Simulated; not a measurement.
# ZrCu: how the settings move a single-point run

Question: which choices in the input matter for ZrCu?

Program: an electronic-structure code. Level of theory: reference: DFT, PBE, PAW with the program's default frozen-core files, scalar-relativistic. These are calculated values, not measurements.

## (1) The starting structure

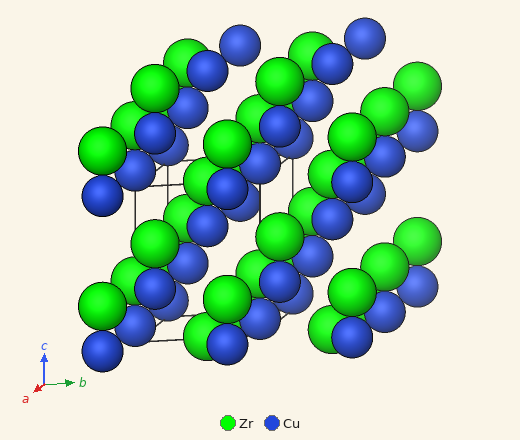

Start, viewed slightly off an axis; zirconium green, copper blue. 2×2×2 cells are drawn. The cell drawn here is the conventional one.

As a file:

```
CELL_PARAMETERS angstrom
3.25266 0.00000 0.00000
0.00000 3.25266 0.00000
0.00000 0.00000 3.25266
ATOMIC_POSITIONS crystal
Zr 0.39500 0.39500 0.39500
Cu 0.10500 0.10500 0.10500
```

## (2) Reference

The input, input.yaml:

```yaml
crystal:
  lattice:
    - [3.25266425, 0.0, 0.0]
    - [0.0, 3.25266425, 0.0]
    - [0.0, 0.0, 3.25266425]
  atoms:
    - { symbol: Zr, position: [0.395, 0.395, 0.395] }
    - { symbol: Cu, position: [0.105, 0.105, 0.105] }
kpoints:
  mp_grid: { grid: [9, 9, 9] }
scf:
  occupations: { method: fermi_dirac, width: 0.05 }
hamiltonian:
  xc: pbe
  pseudopotentials: { kind: paw }
output:
  forces: true
  stress: true
  eigenvalues: true
  efg: { contact_densities: true }
  populations: true
```

The run is started by

```
$ dft run input.yaml --threads 1 --pin off --max-ram 2048MiB --backend cpu --events-out ev --progress --plain --runs-dir out
```

From the output:

```text
[...]
Basis set: ecut = 420 eV, 691 PW (Γ), exchange–correlation on 48×48×48 points (8 copies of the dense FFT grid, shifted against one another)
[...]
k-points: 85 of 729 (time reversal used)
[...]
SCF iter   1: F=—  HF=-10800.694953 eV  |F-HF|=—  |Δ(HF+E_count)|=         —  Δρ=1.51e-2  dr2=4.20e-2  ethr=1.77e-3  ⟨swp⟩=5.9  Hψ=7900  notcnv=0
preconditioner: auto → none  [metal: Δε(μ)=0.033 eV  Ē_g=14.810 eV  σ=0.050 eV  W_gap=0.16  n_scr=6 (ndim 8)  ℏωp=29.0 eV  f_vac=0.000  D(μ)=1.80/eV (n_scr^D=18)  sad-step TF]
SCF iter   2: F=—  HF=-10800.696836 eV  |F-HF|=—  |Δ(HF+E_count)|=   1.88e-3  Δρ=8.78e-3  dr2=1.78e-2  ethr=1.36e-4  ⟨swp⟩=2.6  Hψ=3482  notcnv=0
[...]
SCF iter   6: F=—  HF=-10800.695829 eV  |F-HF|=—  |Δ(HF+E_count)|=   7.12e-7  Δρ=2.78e-5  dr2=1.38e-7  ethr=1.05e-8  ⟨swp⟩=2.0  Hψ=2602  notcnv=0
SCF iter   7: F=-10800.695829 eV  HF=-10800.695829 eV  |F-HF|=5.80e-9  |Δ(HF+E_count)|=   4.65e-8  Δρ=7.12e-6  dr2=1.24e-8  ethr=3.23e-10  ⟨swp⟩=4.9  Hψ=6717  notcnv=0
[...]
SCF converged after 7 iterations
Free energy (F): -10800.695829 eV
[...]
E sigma→0 (E₀):  -10800.688299 eV
[...]
Fermi energy:    15.140998 eV
[...]
  P = ⅓ Tr σ = 86.7048 GPa (867.048 kbar)
[...]
```

Run time: 8.9 s. Hardware: 1 thread of Arm Neoverse V1, shared host; peak memory 0.41 GiB.

## (3) Changing settings: n_extra_bands 8, pseudopotentials.kind nc

input.yaml, as its differences from that of step 2:

```diff
@@ -12,5 +12,6 @@
   occupations: { method: fermi_dirac, width: 0.05 }
+  n_extra_bands: 8
 hamiltonian:
   xc: pbe
-  pseudopotentials: { kind: paw }
+  pseudopotentials: { kind: nc }
 output:
@@ -19,3 +20 @@
   eigenvalues: true
-  efg: { contact_densities: true }
-  populations: true
```

The run is started by

```
$ dft run input.yaml --threads 1 --pin off --max-ram 2048MiB --backend cpu --events-out ev --progress --plain --runs-dir out
```

Output, cut to the lines that bear on the results:

```text
scf.n_extra_bands = 8 over 16 filled bands (N_el = 31.0): the run solves 24 bands
[...]
Pseudopotentials: kind: nc
Pseudopotential: Zr, nc, valence charge 12, recommended cutoff 897.975746 eV (normal), Zr.nc.paw
Pseudopotential: Cu, nc, valence charge 19, recommended cutoff 1251.723767 eV (normal), Cu.nc.paw
Functional definition: PBE
[...]
Crystal: 2 atoms, lattice volume = 34.413 Å³
Basis set: ecut = 1251.723767 eV, 3431 PW (Γ), exchange–correlation on 80×80×80 points (8 copies of the dense FFT grid, shifted against one another)
Bands: 24, of which v1, the nominal top of the filled ones, is band 16 counted from 1 (15 counted from 0)
Symmetry: 6 space group operations
Space group: R3m (ITA 160), of the structure as read, at distance tolerance 3.3e-5 Å
k-points: 85 of 729 (time reversal used)
[...]
SCF iter   1: F=—  HF=-6538.445797 eV  |F-HF|=—  |Δ(HF+E_count)|=         —  Δρ=3.86e-1  dr2=4.65e1  ethr=3.10e-3  ⟨swp⟩=7.4  Hψ=12624  notcnv=0  defer=13
[...]
SCF iter   9: F=-6532.495875 eV  HF=-6532.495875 eV  |F-HF|=4.23e-8  |Δ(HF+E_count)|=   4.85e-7  Δρ=1.32e-5  dr2=4.64e-8  ethr=3.23e-10  ⟨swp⟩=14.7  Hψ=14737  notcnv=0
[...]
SCF converged after 9 iterations
Free energy (F): -6532.495875 eV
[...]
E sigma→0 (E₀):  -6532.488421 eV
Entropy (-TS):   -0.014908 eV (-7.454 meV/atom)
Fermi energy:    15.436318 eV
[...]
--- Forces (eV/Å), atoms counted from 1 ---
  atom   1  Zr    18.22788760    18.22788760    18.22788760
  atom   2  Cu   -18.22780826   -18.22780826   -18.22780826
[...]
--- Stress (GPa, compression-positive) ---
       86.179467      73.233670      73.233670
       73.233670      86.179467      73.233670
       73.233670      73.233670      86.179467
  P = ⅓ Tr σ = 86.1795 GPa (861.795 kbar)
--- Band table (eV; the first three rows and the last of 85) ---
  k-point 0: bands = ["-100.6162", "-59.0452", "-57.6334", "-57.6334", "-33.5081", "-12.2918", "-11.3060", "-11.3060", "7.6341", "7.9112", "7.9112", "9.7992", "9.7992", "9.9077", "14.3666", "14.3666", "19.6984", "19.6984", "20.7209", "24.5601", "24.5601", "25.7963", "27.0762", "29.1644"]
[...]
```

Wall time 36 s (1 thread of Arm Neoverse V1, shared host); peak memory 0.41 GiB.

Total energies don't compare across a change of potentials; the pressure goes from 86.7 to 86.2 GPa and the largest force goes from 32.02 to 31.57 eV/Å. The two sets of potentials agree on what can be compared.

## (4) Changed: xc_grid 4

input.yaml, as its differences from that of step 2:

```diff
@@ -21 +21,3 @@
   populations: true
+basis:
+  xc_grid: 4
```

The run is started by

```
$ dft run input.yaml --threads 1 --pin off --max-ram 2048MiB --backend cpu --events-out ev --progress --plain --runs-dir out
```

Output, cut to the lines that bear on the results:

```text
Zr: output.efg is read without spin–orbit coupling, which moves field gradients at and beside such atoms by some per cent and up to a factor of two; PAW files take it under magnetization.noncollinear and magnetization.spin_orbit
[...]
Pseudopotentials: kind: paw
Pseudopotential: Zr, paw, valence charge 12, recommended cutoff 420 eV (normal)
Pseudopotential: Cu, paw, valence charge 19, recommended cutoff 420 eV (normal)
[... 1 set-up line as earlier in the session ...]
[...]
Crystal: 2 atoms, lattice volume = 34.413 Å³
Basis set: ecut = 420 eV, 691 PW (Γ), exchange–correlation on 96×96×96 points (64 copies of the dense FFT grid, shifted against one another)
Bands: 20, of which v1, the nominal top of the filled ones, is band 16 counted from 1 (15 counted from 0)
[... 2 set-up lines as earlier in the session ...]
[...]
       86.704806      74.480940      74.480940
       74.480940      86.704806      74.480940
       74.480940      74.480940      86.704806
  P = ⅓ Tr σ = 86.7048 GPa (867.048 kbar)
--- PAW observables at the nuclei: V_zz in 10²¹ V/m², potentials from the cell's mean, atoms counted from 1 ---
  atom   1  Zr V_zz =   +19.088513   η = 0.0000   by run symmetry: allowed
            electrostatic potential = -5929.486408 V   contact ρ = 490527.105980 e/Å³
  atom   2  Cu V_zz =   +26.242346   η = 0.0000   by run symmetry: allowed
            electrostatic potential = -3758.893748 V   contact ρ = 147596.100863 e/Å³
--- Band table (eV; the first three rows and the last of 85) ---
  k-point 0: bands = ["-101.0163", "-59.4569", "-57.8830", "-57.8830", "-33.8493", "-12.6466", "-11.6114", "-11.6114", "7.4148", "7.6686", "7.6686", "9.5359", "9.5359", "9.7500", "14.0685", "14.0685", "19.3900", "19.3900", "20.2288", "24.3054"]
[...]
--- Löwdin populations: 2 sites ---
  site symbol       q [e]
     0     Zr     12.4601
     1     Cu     18.2724
  spilling = 0.008626 (of n_electrons = 31.000000)
```

Run time: 8.9 s. Hardware: 1 thread of Arm Neoverse V1, shared host; peak memory 0.43 GiB.

Changing the numerical grids hardly moves the energy: 0.0 meV/atom.

## (5) Comparison

| run | ending | energy change | pressure (GPa) | gap (eV) | force (eV/Å) | cycles | time |
| --- | --- | --- | --- | --- | --- | --- | --- |
| reference | converged | 0 | 86.7 | 0.00 | 32.02 | 7 | 8.9 s |
| 1: n_extra_bands 8, pseudopotentials.kind nc | converged | not comparable | 86.2 | 0.00 | 31.57 | 9 | 36 s |
| 2: xc_grid 4 | converged | 0.0 meV/atom | 86.7 | 0.00 | 32.02 | 7 | 8.9 s |

Times don't compare one to one where runs were asked for different outputs or read a saved state (see the inputs); cycles may leave out searches for a lower state.

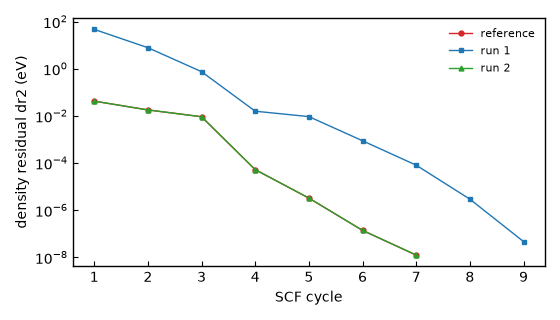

Residual by cycle in the longest SCF loop of each run; runs are numbered as in the table.

What this shows: «xc_grid 4» leaves the energy as it was. The pressure spans 86.2 to 86.7 GPa over the reference and the converged variants. The structure is not at rest: the sound run finds 87 GPa, so these are no properties of the relaxed crystal. 
